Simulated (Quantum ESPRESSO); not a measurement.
# The crystal structure of CuWO₄

CuWO₄ (space group P1̄, No. 2), with a = 4.560 Å, b = 4.845 Å, c = 5.737 Å, α = 87.6°, β = 84.3° and γ = 87.8°. Cell and atoms were relaxed with LDA in Quantum ESPRESSO.

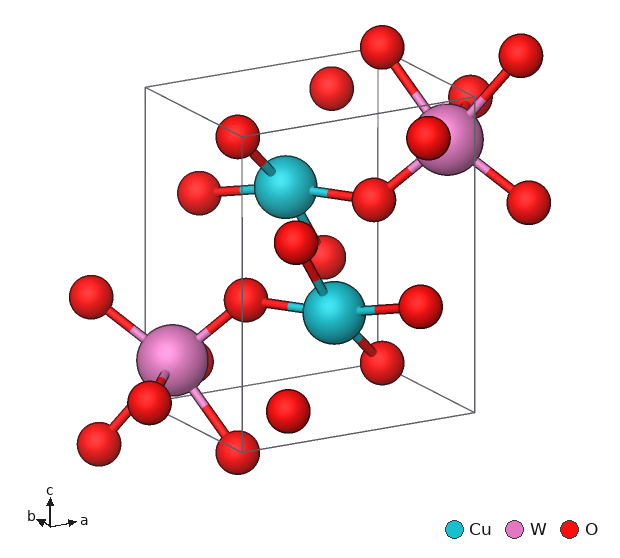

Thin lines mark the conventional cell. Atoms beyond the cell are drawn where they complete the neighbours of those inside.

**How many O atoms surround each Cu, and how are they arranged?** Four O, in a flat square, 1.89–1.96 Å away.

**How many O atoms surround each W, and how far away?** Six O, 1.79–2.11 Å away.

Run time: 21 min on 4 MPI ranks of Arm Neoverse V2, shared host (Quantum ESPRESSO's pw.x, cell relaxation, LDA, CuWO4, 12 atoms, k-mesh 4×4×4, cutoff 612.3 eV).

[This study's Quantum ESPRESSO runs used version 7.5.]
